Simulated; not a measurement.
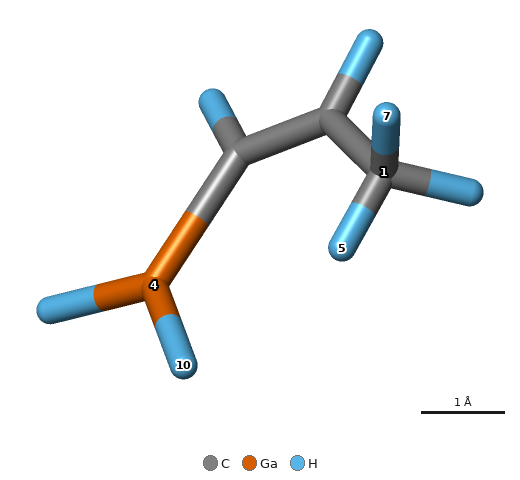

*The starting structure (stick view, seen at a tilt; atoms are numbered from 1 in the order of the input). Sticks mark near contacts.*

Bond lengths as drawn: C–C 1.34 to 1.49 Å, C–Ga 1.95 Å, C–H 1.09 to 1.10 Å and Ga–H 1.57 Å.

Molecular dynamics, with input and output: C3H7Ga (part 1 of 2)

- system: C3H7Ga, SMILES CC=[CH][GaH2]
- method: RKS PBE/def2-SVP

The geometry comes from this level: PBE0-D4/def2-TZVP. Figures and captions count atoms from 1; the log counts them from 0 in places.

## What the program printed
```
Functional definition: PBE
  name "PBE"
  cite "Perdew, Burke & Ernzerhof, Phys. Rev. Lett. 77, 3865 (1996) doi:10.1103/PhysRevLett.77.3865"
  parent pbe
  parameter kappa = 0.804
  parameter beta = 0.06672455060314922
  exchange = pbe_x(kappa = kappa, mu = beta*pi^2/3)
  correlation = pbe_c(beta = beta)
1235 factors; their error is unknown
mean field evaluation 1: about -55569.0904 eV, gradient 6.8e1 eV
mean field evaluation 2: about -55524.0348 eV, gradient 1.3e2 eV
mean field evaluation 4: about -55580.0082 eV, gradient 1.3e1 eV
mean field evaluation 8: about -55580.4152 eV, gradient 1.7e-1 eV
mean field evaluation 16: about -55580.3617 eV, gradient 9.6e-4 eV
mean field -55580.36165979 eV, -2042.5406172750 hartree, gradient 5.3e-5 eV, S^2 0.000000; 0 other end points of the search recorded, 0 dependent functions left out
the calculation of the forces begins
reference -55580.36170012 eV, -2042.5406187571 hartree; 28, 28 occupied and 81, 81 virtual orbitals, 1235 factors
md step     0: t =     0.00 fs  T =  1500.0 K  F+E_penalty+E_count = -55580.36165979 eV  E_kin = 1.745010 eV  conserved = -55578.61664980 eV  (28 SCF iters)
these checks for a lower state are left out or cut short: starts, cluster_reference, orbital_swaps, neighbouring_geometries, increment
1235 factors; their error is unknown
mean field -55580.29054135 eV, -2042.5380037206 hartree, gradient 6.6e-6 eV, S^2 0.000000; 0 other end points of the search recorded, 0 dependent functions left out
the calculation of the forces begins
reference -55580.29058163 eV, -2042.5380052008 hartree; 28, 28 occupied and 81, 81 virtual orbitals, 1235 factors
md step     1: t =     0.50 fs  T =  1439.0 K  F+E_penalty+E_count = -55580.29054135 eV  E_kin = 1.674000 eV  conserved = -55578.61654167 eV  (32 SCF iters)
[... from here on the SCF iterations and repeated set-up lines of each step are left out, up to the last step ...]
md step     2: t =     1.00 fs  T =  1307.2 K  F+E_penalty+E_count = -55580.13480696 eV  E_kin = 1.520735 eV  conserved = -55578.61407664 eV  (32 SCF iters)
md step     3: t =     1.50 fs  T =  1140.4 K  F+E_penalty+E_count = -55579.93658631 eV  E_kin = 1.326658 eV  conserved = -55578.60994551 eV  (31 SCF iters)
md step     4: t =     2.00 fs  T =   991.7 K  F+E_penalty+E_count = -55579.76037193 eV  E_kin = 1.153637 eV  conserved = -55578.60677815 eV  (31 SCF iters)
md step     5: t =     2.50 fs  T =   900.4 K  F+E_penalty+E_count = -55579.65428483 eV  E_kin = 1.047481 eV  conserved = -55578.60688850 eV  (31 SCF iters)
md step     6: t =     3.00 fs  T =   866.6 K  F+E_penalty+E_count = -55579.61757109 eV  E_kin = 1.008167 eV  conserved = -55578.60954794 eV  (31 SCF iters)
md step     7: t =     3.50 fs  T =   858.3 K  F+E_penalty+E_count = -55579.61034551 eV  E_kin = 0.998497 eV  conserved = -55578.61207076 eV  (31 SCF iters)
md step     8: t =     4.00 fs  T =   841.6 K  F+E_penalty+E_count = -55579.59157009 eV  E_kin = 0.979021 eV  conserved = -55578.61286979 eV  (31 SCF iters)
md step     9: t =     4.50 fs  T =   801.3 K  F+E_penalty+E_count = -55579.54390710 eV  E_kin = 0.932139 eV  conserved = -55578.61220524 eV  (31 SCF iters)
md step    10: t =     5.00 fs  T =   741.0 K  F+E_penalty+E_count = -55579.47243256 eV  E_kin = 0.861982 eV  conserved = -55578.61101884 eV  (31 SCF iters)
md step    11: t =     5.50 fs  T =   672.7 K  F+E_penalty+E_count = -55579.39182044 eV  E_kin = 0.782538 eV  conserved = -55578.60999092 eV  (31 SCF iters)
md step    12: t =     6.00 fs  T =   608.2 K  F+E_penalty+E_count = -55579.31603461 eV  E_kin = 0.707546 eV  conserved = -55578.60934445 eV  (31 SCF iters)
md step    13: t =     6.50 fs  T =   555.6 K  F+E_penalty+E_count = -55579.25438085 eV  E_kin = 0.646383 eV  conserved = -55578.60900739 eV  (30 SCF iters)
md step    14: t =     7.00 fs  T =   519.6 K  F+E_penalty+E_count = -55579.21207995 eV  E_kin = 0.604449 eV  conserved = -55578.60880327 eV  (31 SCF iters)
md step    15: t =     7.50 fs  T =   503.1 K  F+E_penalty+E_count = -55579.19256571 eV  E_kin = 0.585314 eV  conserved = -55578.60859742 eV  (32 SCF iters)
md step    16: t =     8.00 fs  T =   509.3 K  F+E_penalty+E_count = -55579.19927844 eV  E_kin = 0.592435 eV  conserved = -55578.60838125 eV  (32 SCF iters)
md step    17: t =     8.50 fs  T =   540.8 K  F+E_penalty+E_count = -55579.23564244 eV  E_kin = 0.629118 eV  conserved = -55578.60828150 eV  (32 SCF iters)
md step    18: t =     9.00 fs  T =   598.8 K  F+E_penalty+E_count = -55579.30308701 eV  E_kin = 0.696610 eV  conserved = -55578.60849312 eV  (30 SCF iters)
md step    19: t =     9.50 fs  T =   680.2 K  F+E_penalty+E_count = -55579.39814534 eV  E_kin = 0.791306 eV  conserved = -55578.60916925 eV  (33 SCF iters)
md step    20: t =    10.00 fs  T =   775.8 K  F+E_penalty+E_count = -55579.51019918 eV  E_kin = 0.902549 eV  conserved = -55578.61036023 eV  (33 SCF iters)
md step    21: t =    10.50 fs  T =   870.0 K  F+E_penalty+E_count = -55579.62093296 eV  E_kin = 1.012110 eV  conserved = -55578.61198571 eV  (32 SCF iters)
md step    22: t =    11.00 fs  T =   942.0 K  F+E_penalty+E_count = -55579.70599314 eV  E_kin = 1.095891 eV  conserved = -55578.61378507 eV  (32 SCF iters)
md step    23: t =    11.50 fs  T =   970.1 K  F+E_penalty+E_count = -55579.73954535 eV  E_kin = 1.128578 eV  conserved = -55578.61522189 eV  (33 SCF iters)
md step    24: t =    12.00 fs  T =   939.0 K  F+E_penalty+E_count = -55579.70297135 eV  E_kin = 1.092380 eV  conserved = -55578.61543558 eV  (33 SCF iters)
md step    25: t =    12.50 fs  T =   850.6 K  F+E_penalty+E_count = -55579.59768807 eV  E_kin = 0.989497 eV  conserved = -55578.61360744 eV  (33 SCF iters)
md step    26: t =    13.00 fs  T =   732.3 K  F+E_penalty+E_count = -55579.45590353 eV  E_kin = 0.851885 eV  conserved = -55578.60996171 eV  (33 SCF iters)
md step    27: t =    13.50 fs  T =   631.7 K  F+E_penalty+E_count = -55579.33503711 eV  E_kin = 0.734922 eV  conserved = -55578.60653279 eV  (33 SCF iters)
md step    28: t =    14.00 fs  T =   591.5 K  F+E_penalty+E_count = -55579.28706982 eV  E_kin = 0.688108 eV  conserved = -55578.60582675 eV  (33 SCF iters)
md step    29: t =    14.50 fs  T =   620.9 K  F+E_penalty+E_count = -55579.32305472 eV  E_kin = 0.722289 eV  conserved = -55578.60809453 eV  (33 SCF iters)
these checks for a lower state are left out or cut short: starts, cluster_reference, orbital_swaps, neighbouring_geometries, increment
1235 factors; their error is unknown
mean field -55579.40929327 eV, -2042.5056184511 hartree, gradient 1.0e-5 eV, S^2 0.000000; 0 other end points of the search recorded, 0 dependent functions left out
the calculation of the forces begins
reference -55579.40933344 eV, -2042.5056199272 hartree; 28, 28 occupied and 81, 81 virtual orbitals, 1235 factors
1235 factors; their error is unknown
mean field evaluation 256: about -55579.0868 eV, gradient 1.2e1 eV
mean field -55579.40929327 eV, -2042.5056184511 hartree, gradient 1.7e-5 eV, S^2 0.000000; 1 other end points of the search recorded, 0 dependent functions left out
the calculation of the forces begins
reference -55579.40933344 eV, -2042.5056199272 hartree; 28, 28 occupied and 81, 81 virtual orbitals, 1235 factors
md step    30: t =    15.00 fs  T =   692.8 K  F+E_penalty+E_count = -55579.40929327 eV  E_kin = 0.805984 eV  conserved = -55578.61116383 eV  (31 SCF iters)
```

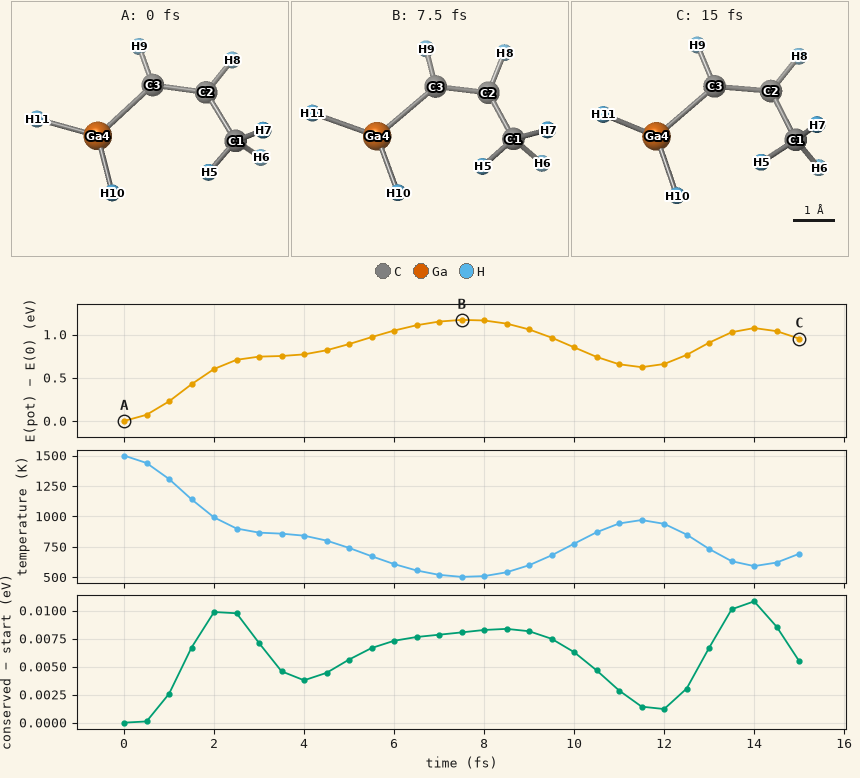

*Frames of the molecular dynamics (ball-and-stick, seen at a tilt) above the curves, on which the letters mark them.*

The trajectory kept here has 31 frames over 15 fs. The temperature starts at 1500 K, ranges from 503 to 1500 K and averages 716 K over the second half. The potential energy ends 0.952 eV above its first value. The conserved quantity stays within 0.011 eV. After an unweighted best fit of the last frame on the first, the root-mean-square displacement is 0.22 Å.

```
Total energy: -55579.40933344 eV, -2042.5056199272 hartree
Atom 0 at    -1.161904     1.015154     0.121582 Å, force     0.177462    -1.725871    -3.178879 eV/Å
Atom 1 at    -1.062643    -0.466666     0.406281 Å, force     2.440299    -0.309890     0.494085 eV/Å
Atom 2 at     0.273069    -0.959590     0.338789 Å, force    -2.858404    -2.631195     0.739033 eV/Å
Atom 3 at     1.918799    -0.404392    -0.561561 Å, force    -1.998662     2.215070     0.145141 eV/Å
Atom 4 at    -0.138569     1.313751    -0.184048 Å, force    -0.249779     0.296036    -0.176977 eV/Å
Atom 5 at    -1.885215     1.297078    -0.708661 Å, force     0.223402    -0.023235     0.917819 eV/Å
Atom 6 at    -1.328203     1.449885     1.041996 Å, force    -1.036813     1.817033     2.485471 eV/Å
Atom 7 at    -1.959498    -1.015489     0.920590 Å, force     1.428547     0.603389    -0.943304 eV/Å
Atom 8 at     0.353127    -2.071115     0.723334 Å, force    -0.096990     1.528548    -0.485967 eV/Å
Atom 9 at     1.865757     1.091199    -1.190571 Å, force     0.169436    -0.510475    -0.119975 eV/Å
Atom 10 at     3.135057    -1.150976    -0.297186 Å, force     1.801502    -1.259410     0.123554 eV/Å
Dipole moment:    -0.165274    -0.055143     0.022537 e Å
```

## Trajectory as extended XYZ (Å, eV, eV/Å), 19 of the 31 frames kept, from step=0 to step=30
```
11
Properties=species:S:1:pos:R:3:forces:R:3 step=0 time_fs=0.0 energy=-55580.36166 temperature=1500.0
C    -1.1675    1.0142    0.0743    0.0446  -0.2586   0.0718
C    -0.8861   -0.3985    0.4493   -0.4481   0.5695  -0.0320
C     0.2568   -1.0713    0.2688    0.8122  -0.1526  -0.2376
Ga    1.8942   -0.3958   -0.5407    0.0569  -0.0146  -0.0158
H    -0.3093    1.4980   -0.3929    0.4285   0.2710  -0.2434
H    -2.0153    1.0650   -0.6168   -0.4435   0.0592  -0.3310
H    -1.4566    1.5940    0.9571   -0.1750   0.3136   0.4252
H    -1.7257   -0.9138    0.9213   -0.4661  -0.2825   0.2605
H     0.2624   -2.1042    0.6140    0.0336  -0.5637   0.1777
H     2.0198    1.0754   -1.0785    0.0202   0.1636  -0.0619
H     3.1272   -1.3630   -0.6560    0.1368  -0.1049  -0.0134
11
Properties=species:S:1:pos:R:3:forces:R:3 step=2 time_fs=1.0 energy=-55580.13481 temperature=1307.2
C    -1.1624    1.0052    0.0842    0.4688  -1.3831  -2.6850
C    -0.8909   -0.4034    0.4390   -1.6098   0.7814   0.5504
C     0.2453   -1.0485    0.2769    2.0417  -1.9309  -0.2833
Ga    1.8953   -0.3959   -0.5426    0.4107  -0.5891   0.1524
H    -0.2898    1.4785   -0.3741    0.3246   0.2159  -0.2417
H    -2.0156    1.1069   -0.6094   -0.1561  -0.1323  -0.2974
H    -1.4445    1.5636    0.8904   -0.9296   1.9395   3.0810
H    -1.6919   -0.9619    0.9484   -0.4485   0.0735   0.0126
H     0.2283   -2.1132    0.6214    0.1809   0.3520  -0.0959
H     1.9940    1.0623   -1.0684    0.0981   0.3952  -0.1935
H     3.1782   -1.3834   -0.6236   -0.3806   0.2778   0.0003
11
Properties=species:S:1:pos:R:3:forces:R:3 step=3 time_fs=1.5 energy=-55579.93659 temperature=1140.4
C    -1.1597    1.0003    0.0885    0.6668  -1.8358  -3.9322
C    -0.8937   -0.4056    0.4339   -2.2165   0.8182   0.8667
C     0.2401   -1.0376    0.2808    2.6283  -2.7126  -0.3204
Ga    1.8959   -0.3960   -0.5435    0.5544  -0.8246   0.2399
H    -0.2788    1.4695   -0.3657    0.2267   0.1706  -0.2144
H    -2.0165    1.1275   -0.6069    0.0152  -0.2351  -0.2518
H    -1.4413    1.5544    0.8664   -1.2764   2.6782   4.2169
H    -1.6767   -0.9859    0.9621   -0.4024   0.2892  -0.1455
H     0.2119   -2.1170    0.6249    0.2672   0.7223  -0.2011
H     1.9814    1.0570   -1.0639    0.1330   0.4966  -0.2528
H     3.2026   -1.3929   -0.6074   -0.5962   0.4329  -0.0053
11
Properties=species:S:1:pos:R:3:forces:R:3 step=5 time_fs=2.5 energy=-55579.65428 temperature=900.4
C    -1.1540    0.9894    0.0946    0.4934  -1.4651  -4.6420
C    -0.9008   -0.4096    0.4245   -3.2471   0.7354   1.4634
C     0.2314   -1.0176    0.2884    3.6205  -3.9095  -0.4188
Ga    1.8971   -0.3962   -0.5453    0.7723  -1.1639   0.4038
H    -0.2554    1.4527   -0.3502   -0.0049   0.0747  -0.1334
H    -2.0178    1.1667   -0.6034    0.3377  -0.4350  -0.1412
H    -1.4445    1.5561    0.8502   -1.3568   2.9247   4.6490
H    -1.6490   -1.0313    0.9882   -0.3238   0.7254  -0.4700
H     0.1810   -2.1187    0.6303    0.4509   1.2019  -0.3287
H     1.9572    1.0502   -1.0570    0.1922   0.6423  -0.3476
H     3.2468   -1.4083   -0.5752   -0.9345   0.6691  -0.0344
11
Properties=species:S:1:pos:R:3:forces:R:3 step=7 time_fs=3.5 energy=-55579.61035 temperature=858.3
C    -1.1479    0.9774    0.0970   -0.5122   0.6786  -2.9828
C    -0.9105   -0.4130    0.4162   -3.7769   0.4505   1.9157
C     0.2256   -1.0007    0.2957    4.2069  -4.5205  -0.5284
Ga    1.8984   -0.3966   -0.5470    0.9083  -1.3107   0.5338
H    -0.2321    1.4367   -0.3359   -0.2238  -0.0011  -0.0451
H    -2.0160    1.2018   -0.6012    0.5735  -0.5988  -0.0320
H    -1.4602    1.5846    0.8769   -0.5491   1.4072   2.6967
H    -1.6244   -1.0698    1.0098   -0.3341   1.0789  -0.7315
H     0.1545   -2.1091    0.6326    0.6284   1.3167  -0.3479
H     1.9348    1.0495   -1.0534    0.2366   0.6821  -0.4001
H     3.2821   -1.4174   -0.5432   -1.1575   0.8171  -0.0784
11
Properties=species:S:1:pos:R:3:forces:R:3 step=8 time_fs=4.0 energy=-55579.59157 temperature=841.6
C    -1.1449    0.9715    0.0972   -1.0735   1.9013  -1.9272
C    -0.9164   -0.4146    0.4126   -3.7955   0.2526   2.0658
C     0.2240   -0.9936    0.2992    4.3028  -4.5875  -0.5845
Ga    1.8991   -0.3969   -0.5478    0.9502  -1.3121   0.5816
H    -0.2211    1.4287   -0.3290   -0.3149  -0.0264  -0.0042
H    -2.0131    1.2173   -0.6003    0.6462  -0.6584   0.0151
H    -1.4705    1.6050    0.9013   -0.0624   0.4720   1.5036
H    -1.6133   -1.0853    1.0181   -0.3826   1.1999  -0.8191
H     0.1434   -2.0996    0.6325    0.7070   1.2386  -0.3192
H     1.9245    1.0516   -1.0529    0.2536   0.6570  -0.4086
H     3.2957   -1.4191   -0.5275   -1.2310   0.8629  -0.1032
```

Time and hardware: the run behind this (11 atoms in its input) took 23 s of wall time on 4 threads of Intel Xeon 6975P-C. The command was `dft run in.yaml --threads 4 --pin off --events-out ev --progress --plain --max-ram 10444MiB`. The host was shared, and the program was a development build.
